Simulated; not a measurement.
# SnS2 (Berndtite-2T): optical spectrum from first principles

Wanted: where SnS2 (Berndtite-2T) starts to absorb, how strongly, and its refractive index. The cell comes from an older database entry, whose edges can differ from later determinations, mostly by under a per cent.

Calculated with an electronic-structure code; DFT, PBE, plane-wave PAW, default files, scalar-relativistic, independent-particle optical response without local fields.

The database entry behind the starting cell differs from later determinations by our own check (c about 0.5 % short), so it need not match the best structure at ambient conditions.

## 1. The structure

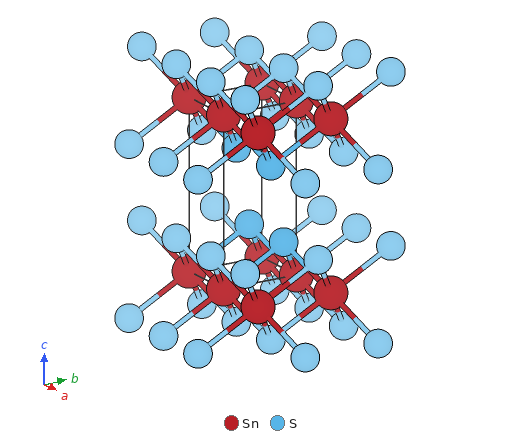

The cell as given, slightly off an axis (tin red, sulfur blue). 2×1×1 cells are drawn. Some periodic images of atoms are drawn too.

## 2. Ground state and bands

First the ground state: is it a metal or has it a gap?

This step: DFT, PBE, plane-wave PAW, default files, scalar-relativistic, ground state.

input.yaml

```yaml
crystal:
  lattice:
    - [3.639, 0.0, 0.0]
    - [-1.8195, 3.1514664444, 0.0]
    - [0.0, 0.0, 5.868]
  atoms:
    - { symbol: Sn, position: [0.0, 0.0, 0.0] }
    - { symbol: S, position: [0.6666666667, 0.3333333333, 0.75] }
    - { symbol: S, position: [0.3333333333, 0.6666666667, 0.25] }
kpoints:
  mp_grid: { grid: [7, 7, 4] }
  band_path:
    path:
      - [[0.0, 0.0, 0.0], [0.5, 0.0, 0.0], [0.33333333, 0.33333333, 0.0], [0.0, 0.0, 0.0], [0.0, 0.0, 0.5], [0.5, 0.0, 0.5], [0.33333333, 0.33333333, 0.5], [0.0, 0.0, 0.5]]
      - [[0.5, 0.0, 0.5], [0.5, 0.0, 0.0]]
      - [[0.33333333, 0.33333333, 0.0], [0.33333333, 0.33333333, 0.5]]
    npoints: 6
scf:
  occupations: { method: fermi_dirac, width: 0.05 }
  n_extra_bands: 7
hamiltonian:
  xc: pbe
  pseudopotentials: { kind: paw }
output:
  forces: true
  stress: true
  populations: true
  write_bands: true
  write_density: true
  write_potential: true
  elf: true
  volumetric_format: npy
```

On the command line:

```
$ dft run input.yaml --threads 4 --pin off --max-ram 8192MiB --backend cpu --events-out ev --progress --plain --runs-dir out
```

Numbers of over 12 decimals in the logs are rounded to 6 here.

Output:

```text
scf.n_extra_bands = 7 over 13 filled bands (N_el = 26.0): the run solves 20 bands
Engine: dft, x86_64-unknown-linux-gnu
Pseudopotentials: kind: paw
Pseudopotential: Sn, paw, valence charge 14, recommended cutoff 420 eV (normal), Sn.paw
Pseudopotential: S, paw, valence charge 6, recommended cutoff 420 eV (normal), S.paw
Functional definition: PBE
  parameter kappa = 0.804
  parameter beta = 0.066725
  exchange = pbe_x(kappa = kappa, mu = beta*pi^2/3)
  correlation = pbe_c(beta = beta)
Crystal: 3 atoms, lattice volume = 67.295 Å³
Basis set: ecut = 420 eV, 1315 PW (Γ), exchange–correlation on 50×50×80 points (8 copies of the dense FFT grid, shifted against one another)
Bands: 20, of which v1, the nominal top of the filled ones, is band 13 counted from 1 (12 counted from 0)
Symmetry: 12 space group operations
Space group: P-3m1 (ITA 164), of the structure as read, at distance tolerance 4.1e-5 Å
k-points: 28 of 196
Non-local potential: Sn, projectors of the file, l = 0: 2, l = 1: 2, l = 2: 2, l = 3: 2
Non-local potential: S, projectors of the file, l = 0: 2, l = 1: 2, l = 2: 2
PAW form: soft (Blöchl's): semilocal exchange-correlation on the pseudo side does not see the compensation charge
PAW one-centre angular grid: Sn, 590 points (default); XC on 64 Gauss nodes
PAW one-centre angular grid: S, 110 points (default); XC on 64 Gauss nodes
Initial density: superposition of atomic densities (neutral atoms: chi_scale 0, normalization atom), corrected by the library's trained network
Initial wavefunctions: pseudopotential atomic-orbital guess
Functional: x = pbe(κ = 0.804, μ = 0.219515), c = pbe(β = 0.066725)
SCF iter   1: F=—  HF=-7829.398137 eV  |F-HF|=—  |Δ(HF+E_count)|=         —  Δρ=1.15e-3  dr2=6.70e-4  ethr=1.77e-3  ⟨swp⟩=6.1  Hψ=3177  notcnv=0  defer=11
preconditioner: auto → Resta (q_TF=auto, 2.328 Å⁻¹)  ε∞=2.7  [insulator: Δε(μ)=1.456 eV  Ē_g=17.797 eV  σ=0.050 eV  W_gap=1.00  n_scr=22 (ndim 8)  ℏωp=23.1 eV  f_vac=0.022  D(μ)=0.00/eV (n_scr^D=0)  ε∞_Penn≈2.7]
SCF iter   2: F=—  HF=-7829.397481 eV  |F-HF|=—  |Δ(HF+E_count)|=   6.56e-4  Δρ=6.26e-4  dr2=2.86e-4  ethr=2.58e-6  ⟨swp⟩=2.0  Hψ=1153  notcnv=0  defer=24
SCF iter   3: F=—  HF=-7829.397616 eV  |F-HF|=—  |Δ(HF+E_count)|=   1.35e-4  Δρ=3.70e-4  dr2=5.81e-5  ethr=1.10e-6  ⟨swp⟩=2.0  Hψ=866  notcnv=0  defer=24
SCF iter   4: F=—  HF=-7829.397682 eV  |F-HF|=—  |Δ(HF+E_count)|=   6.58e-5  Δρ=1.55e-4  dr2=1.13e-5  ethr=2.23e-7  ⟨swp⟩=2.0  Hψ=642  notcnv=0  defer=24
SCF iter   5: F=—  HF=-7829.397679 eV  |F-HF|=—  |Δ(HF+E_count)|=   3.35e-6  Δρ=1.90e-5  dr2=5.90e-7  ethr=4.36e-8  ⟨swp⟩=2.0  Hψ=866  notcnv=0  defer=24
SCF iter   6: F=-7829.397679 eV  HF=-7829.397679 eV  |F-HF|=2.66e-8  |Δ(HF+E_count)|=   1.16e-7  Δρ=4.84e-6  dr2=1.52e-8  ethr=3.85e-10  ⟨swp⟩=11.4  Hψ=4035  notcnv=0
SCF 1 converged in 6 iterations: F = -7829.397679 eV  dr2 = 1.52e-8
  greatest PAW one-centre occupation: 0.993 electrons in one spin orbital (limit 2), on the Sn atom at site 0 (counted from 0), in its partial waves of l = 2
NSCF: frozen V_eff on 57 k-points
SCF converged after 6 iterations
Free energy (F): -7829.397679 eV
Harris-Foulkes:  -7829.397679 eV  (|F-HF|=2.66e-8)
Internal energy: -7829.397679 eV  (E = F + TS)
E sigma→0 (E₀):  -7829.397679 eV
Entropy (-TS):   -0.000000 eV (-0.000 meV/atom)
Fermi energy:    7.383935 eV
--- Per-component energies (eV) ---
  E_band       = -116.166064
  E_kinetic    = 401.783615
  E_local      = -1579.597999  (includes V_loc(G=0)·N_el)
  E_nonlocal   = 27.146580
  E_hartree    = 839.564978
  E_xc         = -575.199106
  E_vxc        = -269.426232  (∫ρ·V_xc dr)
  E_paw        = -5343.437845  (= ΣΔE_a)
  E_vpaw       = -375.203440  (= ΣTr[D̂ρ^β])
  E_aug_tail   = 0.000003  (compensation charges beyond the density's cutoff)
  E_ewald      = -1599.657904
  E_smearing   = -0.000000  (= −TS)
  E_closure    = -0.000000  (closes the sum)
  Σ components = -7829.397679   (vs F -7829.397679, Δ=0.00e0)
--- Forces (eV/Å), atoms counted from 1 ---
  atom   1  Sn     0.00000000     0.00000000     0.00000000
  atom   2  S      0.00000000    -0.00000000    -0.24712057
  atom   3  S      0.00000000     0.00000000     0.24712057
  max |Σ_I F_I| component: 1.73e-31 eV/Å
--- Stress (GPa, compression-positive) ---
        4.433743       0.000000       0.000000
        0.000000       4.433743       0.000000
        0.000000      -0.000000       4.029226
  P = ⅓ Tr σ = 4.2989 GPa (42.989 kbar)
--- Band table (eV; the first three rows and the last of 28) ---
  k-point 0: bands = [... 9 lower, 5.9937, 6.2730, 6.2730, 6.6530, 8.6265, 10.3000, 12.0884, 12.0884, ... 3 higher]
  k-point 1: bands = [... 9 lower, 5.9422, 5.9422, 6.3500, 6.3500, 9.3177, 10.3454, 11.9532, 11.9532, ... 3 higher]
  k-point 2: bands = [... 9 lower, 5.9054, 5.9054, 6.4126, 6.4126, 9.7838, 10.3835, 11.8265, 11.8265, ... 3 higher]
  k-point 27: bands = [... 9 lower, 2.7396, 3.4223, 6.1520, 6.3153, 9.6249, 11.9026, 12.2853, 13.6667, ... 3 higher]
--- Löwdin populations: 3 sites ---
  site symbol       q [e]
     0     Sn     13.1988
     1      S      6.3258
     2      S      6.3258
  spilling = 0.005754 (of n_electrons = 26.000000)
```

It took 0.83 s on 4 threads of Intel Xeon Platinum 8488C (Sapphire Rapids), shared host; peak memory 0.46 GiB.

Numbers from this step:

```
free energy                  : -7829.3977 eV
Fermi energy                 : 7.384 eV
gap by band count            : 1.457 eV
electrons                    : 26
symmetry operations          : 12
pressure                     : 4.299 GPa
volume                       : 67.30 Å³
gap on the path              : 1.423 eV
least direct gap on the path : 1.947 eV
```

There is a gap, 1.42 eV on the path, so no carriers' term is needed. The cell is left with a pressure of 4.3 GPa and forces up to 0.25 eV/Å, as it stands unrelaxed at this level.

Electronic bands along the path, in eV, zero at the Fermi level; v1 is the highest filled band, c1 the lowest empty one:

| point | v4 | v3 | v2 | v1 | c1 | c2 | c3 | c4 |
| --- | --- | --- | --- | --- | --- | --- | --- | --- |
| Γ | -1.39 | -1.11 | -1.11 | -0.73 | 1.24 | 2.92 | 4.70 | 4.70 |
| M | -3.50 | -3.31 | -1.78 | -1.04 | 0.99 | 3.74 | 5.19 | 5.39 |
| K | -4.32 | -3.98 | -2.16 | -2.16 | 1.31 | 6.25 | 6.25 | 7.03 |
| Γ | -1.39 | -1.11 | -1.11 | -0.73 | 1.24 | 2.92 | 4.70 | 4.70 |
| A | -1.48 | -1.48 | -0.97 | -0.97 | 2.40 | 3.00 | 4.44 | 4.44 |
| L | -3.15 | -2.56 | -1.48 | -1.39 | 0.77 | 3.95 | 4.80 | 5.62 |
| H | -4.84 | -4.36 | -1.09 | -1.09 | 2.35 | 4.63 | 4.63 | 6.37 |
| A | -1.48 | -1.48 | -0.97 | -0.97 | 2.40 | 3.00 | 4.44 | 4.44 |
| jump to L | -3.15 | -2.56 | -1.48 | -1.39 | 0.77 | 3.95 | 4.80 | 5.62 |
| M | -3.50 | -3.31 | -1.78 | -1.04 | 0.99 | 3.74 | 5.19 | 5.39 |
| jump to K | -4.32 | -3.98 | -2.16 | -2.16 | 1.31 | 6.25 | 6.25 | 7.03 |
| H | -4.84 | -4.36 | -1.09 | -1.09 | 2.35 | 4.63 | 4.63 | 6.37 |

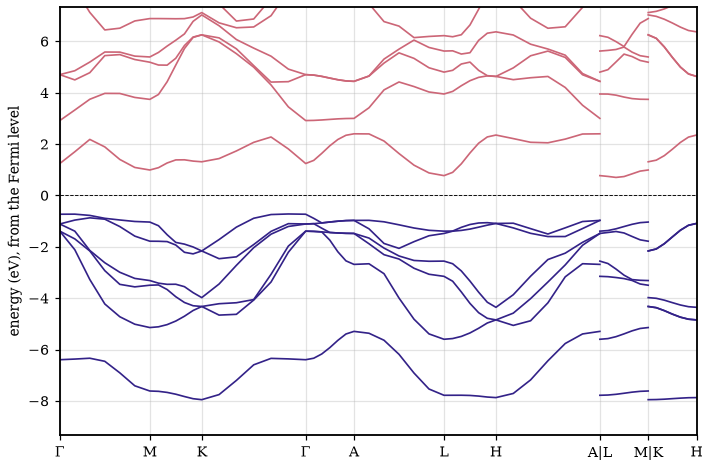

Electronic bands along the path; lines of filled and empty bands in two colours.

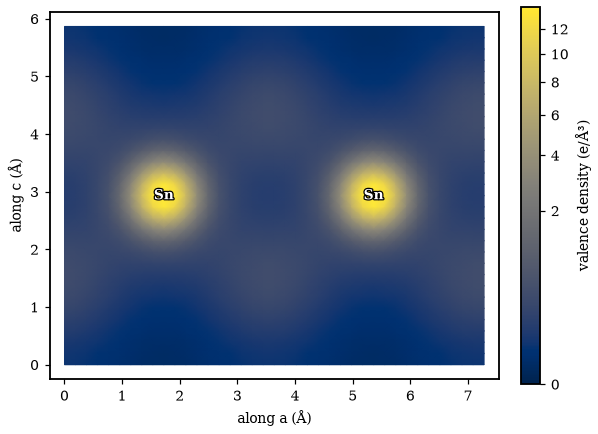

Valence density in the ac plane at fractional y = 0.000, with atoms of Sn within 0.2 Å of it. It is the smooth field of the valence electrons, not physical close to the nuclei. The map starts off the cell's origin, so that atoms lie inside it. The colour scale is stretched toward low values.

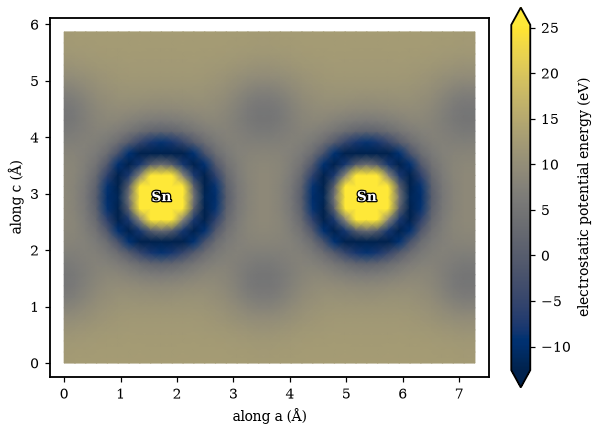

Electrostatic potential energy in the ac plane at fractional y = 0.000, with atoms of Sn within 0.2 Å of it. With pseudopotentials it is smooth inside the atoms' cores, unlike the true potential. The map starts off the cell's origin, so that atoms lie inside it.

[end of part 1 of 2]

[Logs are printed without paths, hosts, clocks, repeated set-up lines and the standing remarks that a program may print on its own settings, such as how far it seeks lower states.]

[Hosts, paths, dates, database ids (printed as entryN), source tags and the programs' standing remarks are cut or masked in the printed files.]
